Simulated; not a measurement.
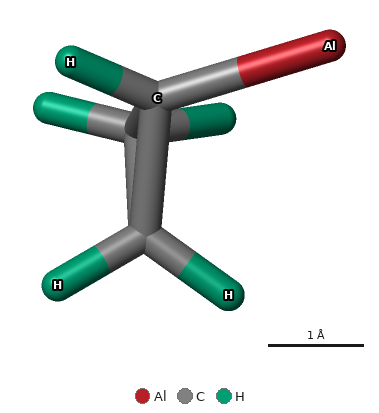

The input geometry (stick view, seen at a tilt). Sticks mark near contacts. Bond lengths as drawn: Al–C 1.97 Å, C–C 1.48 to 1.52 Å and C–H 1.08 to 1.09 Å.

# Run report: C₃H₅Al, single-point calculation

The run: single-point calculation of C₃H₅Al. Method and program: RHF-CCSD(T), frozen core/def2-TZVPP.

The geometry comes from this level: PBE0-D4/def2-TZVP.

## Input
```yaml
crystal:
  periodic: [false, false, false]
  atoms:
    - {symbol: Al, position_ang: [-0.326820, 0.975033, -1.648895]}
    - {symbol: C, position_ang: [0.592656, -0.051517, -0.243754]}
    - {symbol: C, position_ang: [-0.016091, -1.411449, 0.059357]}
    - {symbol: C, position_ang: [-0.235285, -0.293082, 1.008941]}
    - {symbol: H, position_ang: [0.651781, -2.213342, 0.351078]}
    - {symbol: H, position_ang: [-1.233809, 0.136215, 1.068043]}
    - {symbol: H, position_ang: [1.663296, 0.000846, -0.058325]}
    - {symbol: H, position_ang: [-0.864024, -1.750174, -0.533026]}
    - {symbol: H, position_ang: [0.279671, -0.315575, 1.962068]}
basis:
  gaussian: {orbitals: def2-TZVPP}
correlation: {method: ccsd_t}
```

Machine: 2 threads of AMD EPYC, 15 GiB of memory available, shared host.

Launch command:
```bash
dft run in.yaml --threads 2 --pin off --events-out ev --progress --plain --max-ram 4352MiB
```

## What the program printed
```
Functional definition: HF
  name "HF"
  cite "Fock, Z. Phys. 61, 126 (1930) doi:10.1007/BF01340294"
  parent pbe
  exchange = exact_x
  correlation = 0
1206 factors; integrals over basis functions are off by at most 1.0e-3 eV
mean field evaluation 1: about -9748.7833 eV, gradient 3.7e1 eV
mean field evaluation 2: about -9748.9482 eV, gradient 3.7e1 eV
mean field evaluation 4: about -9752.8569 eV, gradient 3.8e0 eV
mean field evaluation 8: about -9752.9275 eV, gradient 1.7e-1 eV
mean field evaluation 16: about -9751.6327 eV, gradient 2.1e1 eV
mean field -9752.92782996 eV, -358.4134869790 hartree, gradient 4.9e-6 eV, S^2 0.000000; 0 other end points of the search recorded, 0 dependent functions left out; unrestricted orbitals would lower it
8 core orbitals not correlated: weight in the atoms' cores, before any rotation towards them, 1.000 or more for the frozen orbitals, at most 0.000 for the correlated occupied ones
reference -9752.92782996 eV, -358.4134869790 hartree; 10, 10 occupied and 187, 187 virtual orbitals, 1206 factors
second order -15.30584391 eV of doubles, -0.00000000 eV of singles
cycle   1  -15.76337014 eV  change   -4.6e-1 eV  update   9.2e-2
cycle   2  -16.23269704 eV  change   -4.7e-1 eV  update   3.3e-2
cycle   3  -16.29824598 eV  change   -6.6e-2 eV  update   1.4e-2
cycle   4  -16.28914138 eV  change    9.1e-3 eV  update   4.1e-3
cycle   5  -16.28913060 eV  change    1.1e-5 eV  update   1.4e-3
cycle   6  -16.28900184 eV  change    1.3e-4 eV  update   4.5e-4
cycle   7  -16.28874385 eV  change    2.6e-4 eV  update   1.7e-4
cycle   8  -16.28876421 eV  change   -2.0e-5 eV  update   7.8e-5
cycle   9  -16.28878777 eV  change   -2.4e-5 eV  update   3.7e-5
cycle  10  -16.28876605 eV  change    2.2e-5 eV  update   1.8e-5
```

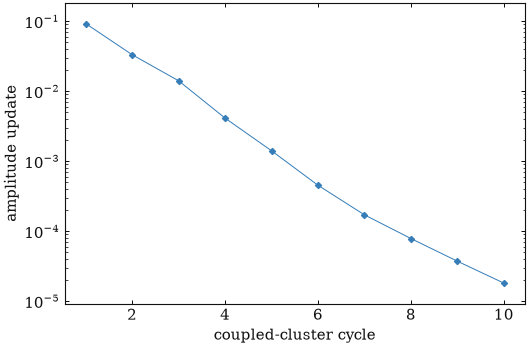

Convergence of the coupled-cluster equations: amplitude update against the coupled-cluster cycle. The residual falls at every step.

```
perturbative correction -0.71465484 eV, -0.0262630808 hartree
Total energy: -9769.93125084 eV, -359.0383511713 hartree
```

## Summary

- outcome: converged
- total energy: −9769.9313 eV
- mean-field energy: −9752.9278 eV
- CCSD correlation: −16.2888 eV
- (T) correction: −0.7147 eV
- T1 diagnostic: 0.011
- SCF solution under orbital rotations: stable within restricted orbitals
- wall time: 17 s (CPU time 34 s)
- peak memory: 2.6 GiB
